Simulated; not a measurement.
## Run report: In2O3, single-point calculation

- system: In2O3 (R-3c, 10 atoms in the cell)
- method: DFT PBE, scalar-relativistic, plane waves, PAW, no spin polarisation

The structure derives from a Materials Project entry. Figures and captions count atoms from 1; the log counts them from 0 in places.

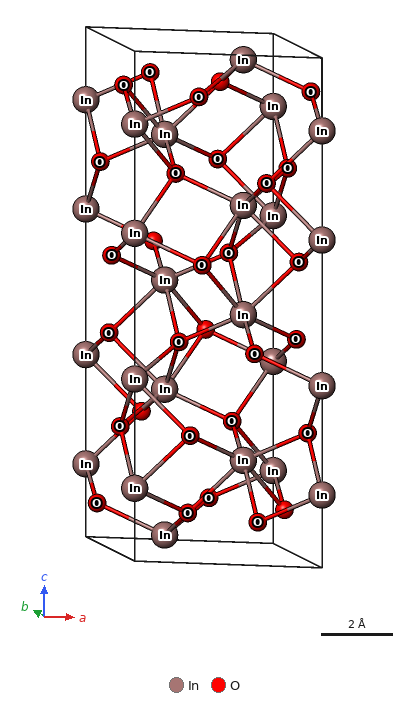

The structure as given in the input (ball-and-stick view of the cell 3 times as large as that of the calculation, set on its symmetry axes, seen slightly off an axis).

Input file
```yaml
crystal:
  lattice:
    - [2.7581043173, 1.59239227, 4.8636867567]
    - [-2.7581043173, 1.59239227, 4.8636867567]
    - [0.0, -3.18478454, 4.8636867567]
  atoms:
    - { symbol: In, position: [0.642884, 0.642884, 0.642884] }
    - { symbol: In, position: [0.857116, 0.857116, 0.857116] }
    - { symbol: In, position: [0.357116, 0.357116, 0.357116] }
    - { symbol: In, position: [0.142884, 0.142884, 0.142884] }
    - { symbol: O, position: [0.0464953, 0.75, 0.4535047] }
    - { symbol: O, position: [0.75, 0.4535047, 0.0464953] }
    - { symbol: O, position: [0.4535047, 0.0464953, 0.75] }
    - { symbol: O, position: [0.9535047, 0.25, 0.5464953] }
    - { symbol: O, position: [0.5464953, 0.9535047, 0.25] }
    - { symbol: O, position: [0.25, 0.5464953, 0.9535047] }
basis:
  ecutwfc: 420
kpoints:
  mp_grid: { grid: [6, 6, 6] }
hamiltonian:
  xc: pbe
scf:
  occupations: { method: gaussian, width: 0.1 }
output:
  forces: true
  stress: true
  eigenvalues: true
```

Run on 8 threads of Arm Neoverse V1, 24 GiB of memory available, shared host.

Command:
```bash
dft run input.yaml --threads 8 --pin off --max-ram 14336MiB --backend cpu --events-out ev --progress --plain --runs-dir out
```

What the program printed
```
Engine: dft, aarch64-unknown-linux-gnu
Pseudopotentials: kind: paw
Pseudopotential: In, paw, valence charge 13, recommended cutoff 420 eV (normal), In.paw
Pseudopotential: O, paw, valence charge 6, recommended cutoff 420 eV (normal), O.paw
Functional definition: PBE
  parameter kappa = 0.804
  parameter beta = 0.06672455060314922
  exchange = pbe_x(kappa = kappa, mu = beta*pi^2/3)
  correlation = pbe_c(beta = beta)
Crystal: 10 atoms, lattice volume = 128.167 Å³
Basis set: ecut = 420 eV, 2519 PW (Γ), exchange–correlation on 80×80×80 points (8 copies of the dense FFT grid, shifted against one another)
Bands: 54, of which v1, the nominal top of the filled ones, is band 44 counted from 1 (43 counted from 0)
Symmetry: 12 space group operations
Space group: R-3c (ITA 167), of the structure as read, at distance tolerance 5.0e-5 Å
k-points: 32 of 216
Non-local potential: In, projectors of the file, l = 0: 2, l = 1: 2, l = 2: 2, l = 3: 2
Non-local potential: O, projectors of the file, l = 0: 2, l = 1: 2, l = 2: 1
PAW form: soft (Blöchl's): semilocal exchange-correlation on the pseudo side does not see the compensation charge
PAW one-centre angular grid: In, 590 points (default); XC on 64 Gauss nodes
PAW one-centre angular grid: O, 110 points (default); XC on 64 Gauss nodes
Initial density: superposition of atomic densities (neutral atoms: chi_scale 0, normalization atom), corrected by the library's trained network
Initial wavefunctions: pseudopotential atomic-orbital guess
Functional: x = pbe(κ = 0.804, μ = 0.2195149727645171), c = pbe(β = 0.06672455060314922)
SCF iter   1: F=—  HF=-25796.386572 eV  |F-HF|=—  |Δ(HF+E_count)|=         —  Δρ=9.89e-4  dr2=5.02e-4  ethr=1.77e-3  ⟨swp⟩=5.9  Hψ=6795  notcnv=0  defer=35
preconditioner: auto → Resta (q_TF=auto, 2.563 Å⁻¹)  ε∞=4.6  [insulator: Δε(μ)=1.184 eV  Ē_g=16.263 eV  σ=0.100 eV  W_gap=1.00  n_scr=32 (ndim 8)  ℏωp=30.8 eV  f_vac=0.023  D(μ)=0.00/eV (n_scr^D=0)  ε∞_Penn≈4.6]
SCF iter   2: F=—  HF=-25796.387178 eV  |F-HF|=—  |Δ(HF+E_count)|=   6.06e-4  Δρ=5.20e-4  dr2=9.43e-5  ethr=5.71e-7  ⟨swp⟩=2.4  Hψ=3546  notcnv=0  defer=43
SCF iter   3: F=—  HF=-25796.387523 eV  |F-HF|=—  |Δ(HF+E_count)|=   3.45e-4  Δρ=2.21e-4  dr2=2.67e-5  ethr=1.07e-7  ⟨swp⟩=2.0  Hψ=2151  notcnv=0  defer=8
automatic band count: iteration 3 solves 52 bands in place of 54: the levels show a gap, and the empty bands left out lie too high to hold charge; the band table lists the bands solved (type scf.n_extra_bands for more)
SCF iter   4: F=—  HF=-25796.387591 eV  |F-HF|=—  |Δ(HF+E_count)|=   6.81e-5  Δρ=3.24e-5  dr2=1.52e-6  ethr=3.03e-8  ⟨swp⟩=2.4  Hψ=2983  notcnv=0  defer=8
SCF iter   5: F=—  HF=-25796.387592 eV  |F-HF|=—  |Δ(HF+E_count)|=   1.20e-6  Δρ=9.33e-6  dr2=1.15e-7  ethr=1.73e-9  ⟨swp⟩=3.0  Hψ=3416  notcnv=0  defer=8
SCF iter   6: F=-25796.387592 eV  HF=-25796.387592 eV  |F-HF|=1.61e-8  |Δ(HF+E_count)|=   1.01e-7  Δρ=3.21e-6  dr2=1.21e-8  ethr=1.14e-10  ⟨swp⟩=8.0  Hψ=6540  notcnv=0
SCF 1 converged in 6 iterations: F = -25796.387592 eV  dr2 = 1.21e-8
  greatest PAW one-centre occupation: 0.990 electrons in one spin orbital (limit 2), on the In atom at site 2 (counted from 0), in its partial waves of l = 2
```

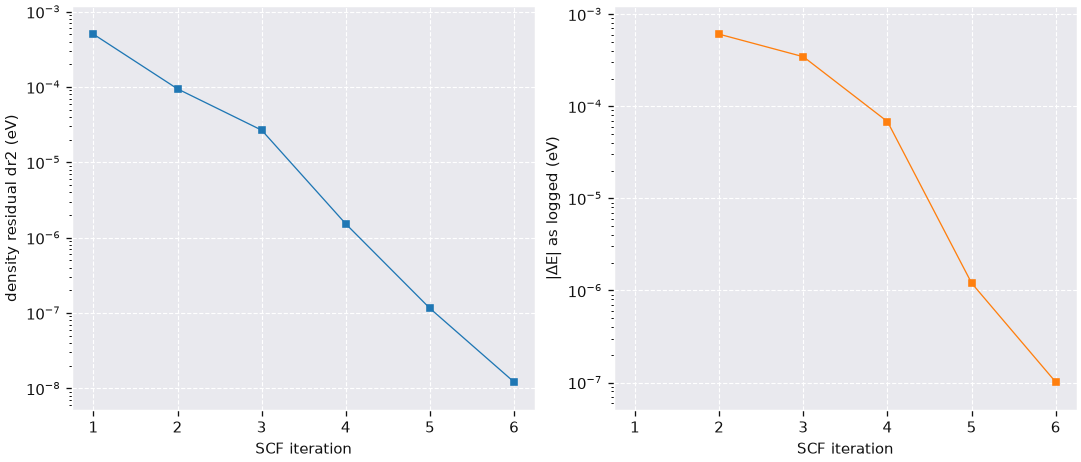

Convergence of the self-consistent field: density residual dr2 and size of the energy change against the SCF iteration. The residual falls at every step.

```
SCF converged after 6 iterations
Free energy (F): -25796.387592 eV
Harris-Foulkes:  -25796.387592 eV  (|F-HF|=1.61e-8)
Internal energy: -25796.387592 eV  (E = F + TS)
E sigma→0 (E₀):  -25796.387592 eV
Fermi energy:    9.357069 eV
--- Per-component energies (eV) ---
  E_band       = 20.649712
  E_kinetic    = 2033.405731
  E_local      = -5922.168509  (includes V_loc(G=0)·N_el)
  E_nonlocal   = 1774.356393
  E_hartree    = 2277.715878
  E_xc         = -1297.965902
  E_vxc        = -956.186029  (∫ρ·V_xc dr)
  E_paw        = -17592.588094  (= ΣΔE_a)
  E_vpaw       = -1464.204478  (= ΣTr[D̂ρ^β])
  E_aug_tail   = 0.014433  (compensation charges beyond the density's cutoff)
  E_ewald      = -7069.157523
  E_smearing   = -0.000000  (= −TS)
  E_closure    = 0.000000  (closes the sum)
  Σ components = -25796.387592   (vs F -25796.387592, Δ=0.00e0)
--- Forces (eV/Å), atoms counted from 1 ---
  atom   1  In     0.00000000     0.00000000    -0.08328686
  atom   2  In     0.00000000    -0.00000000     0.08328686
  atom   3  In    -0.00000000    -0.00000000     0.08328686
  atom   4  In    -0.00000000     0.00000000    -0.08328686
  atom   5  O      0.00337304     0.00584228     0.00000000
  atom   6  O      0.00337304    -0.00584228    -0.00000000
  atom   7  O     -0.00674608     0.00000000     0.00000000
  atom   8  O     -0.00337304    -0.00584228    -0.00000000
  atom   9  O      0.00674608     0.00000000     0.00000000
  atom  10  O     -0.00337304     0.00584228     0.00000000
  max |Σ_I F_I| component: 2.78e-17 eV/Å
--- Stress (GPa, compression-positive) ---
        5.647568       0.000000       0.000000
        0.000000       5.647568      -0.000000
        0.000000      -0.000000       5.045129
  P = ⅓ Tr σ = 5.4468 GPa (54.468 kbar)
--- Band table (eV; the first three rows and the last of 32) ---
  k-point 0: bands = ["-8.7907", "-7.9307", "-7.9307", "-7.7176", "-7.7176", "-7.6326", "-3.5772", "-3.5772", "-3.4351", "-3.4289", "-3.4289", "-3.3019", "-3.2777", "-3.2777", "-3.2380", "-3.2380", "-3.1871", "-3.1871", "-3.0840", "-3.0747", "-3.0747", "-3.0621", "-2.7812", "-2.7812", "-2.0873", "-2.0873", "3.1554", "3.5248", "4.7845", "4.7845", "5.4940", "5.8019", "6.1558", "6.1558", "6.3354", "7.9993", "7.9993", "8.2655", "8.3784", "8.3784", "8.4979", "8.4979", "8.7028", "8.7028", "9.9417", "14.2470", "14.9082", "15.9613", "17.8818", "17.8818", "17.9339", "18.2704"]
  k-point 1: bands = ["-8.7159", "-7.9215", "-7.9160", "-7.7842", "-7.7340", "-7.6588", "-3.5607", "-3.5479", "-3.4570", "-3.4353", "-3.4082", "-3.3184", "-3.2674", "-3.2646", "-3.2557", "-3.2404", "-3.1981", "-3.1843", "-3.0964", "-3.0721", "-3.0703", "-2.9977", "-2.8077", "-2.7663", "-2.1995", "-2.1245", "3.2730", "3.5154", "4.4589", "5.1486", "5.3031", "5.9829", "6.2749", "6.5463", "6.7608", "7.2309", "7.8790", "7.9185", "8.2538", "8.2672", "8.4808", "8.5486", "8.5606", "8.6986", "10.8289", "14.5427", "14.7704", "15.6818", "16.8816", "17.4967", "18.2552", "18.3332"]
  k-point 2: bands = ["-8.5128", "-7.9760", "-7.8879", "-7.8724", "-7.7781", "-7.7230", "-3.5391", "-3.5032", "-3.4485", "-3.4259", "-3.3837", "-3.3382", "-3.3040", "-3.2840", "-3.2485", "-3.2412", "-3.1893", "-3.1664", "-3.1333", "-3.0724", "-3.0655", "-2.9170", "-2.7806", "-2.7214", "-2.4228", "-2.2568", "3.5303", "3.7518", "4.0208", "5.1836", "5.7210", "6.1104", "6.2776", "6.7377", "7.1202", "7.2405", "7.5225", "7.5726", "8.0961", "8.1275", "8.1528", "8.2278", "8.6190", "8.7520", "12.2468", "14.5479", "14.6769", "14.9760", "16.5544", "17.1317", "18.0201", "18.7158"]
  k-point 31: bands = ["-8.2471", "-8.2471", "-7.8268", "-7.8268", "-7.8268", "-7.8268", "-3.4820", "-3.4820", "-3.4629", "-3.4629", "-3.4629", "-3.4629", "-3.3009", "-3.3009", "-3.3009", "-3.3009", "-3.0888", "-3.0888", "-3.0888", "-3.0888", "-2.9771", "-2.9771", "-2.5176", "-2.5176", "-2.5176", "-2.5176", "3.8146", "3.8146", "5.1646", "5.1646", "5.8847", "5.8847", "5.8847", "5.8847", "6.7945", "6.7945", "7.6758", "7.6758", "7.6758", "7.6758", "8.5647", "8.5647", "8.5647", "8.5647", "13.0768", "13.0768", "15.8100", "15.8100", "17.0287", "17.0287", "18.4509", "18.4509"]
```

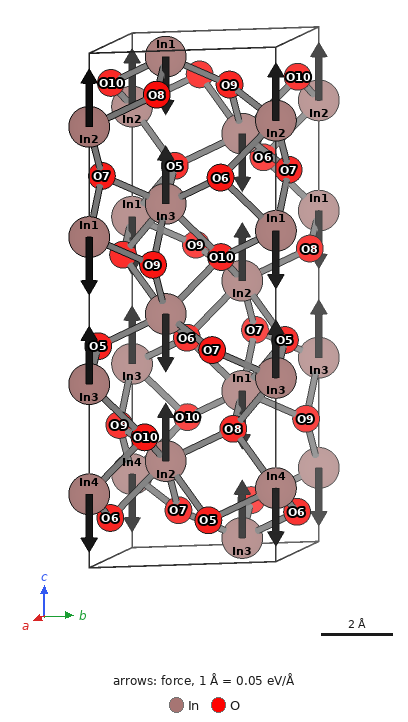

Forces on the atoms as black arrows (ball-and-stick view of the cell 3 times as large as that of the calculation, set on its symmetry axes, seen slightly off an axis; atoms are numbered from 1 in the order of the input). The largest act on all 4 In atoms (0.08 eV/Å). The geometry is not a stationary point of this energy.

Key numbers

- outcome: converged
- space group (tolerance 0.01 Å): R-3c (167)
- electrons treated: 88
- free energy: −25796.3876 eV
- Fermi energy: 9.357 eV
- gap on the k-point mesh: 1.19 eV
- pressure: 5.45 GPa
- largest force (length of the vector): 0.083 eV/Å
- wall time: 1.8 s (CPU time 13 s)
- peak memory: 0.6 GiB

Notes

The cell is under a pressure of 5.4 GPa at this level, so it is not at its equilibrium volume.
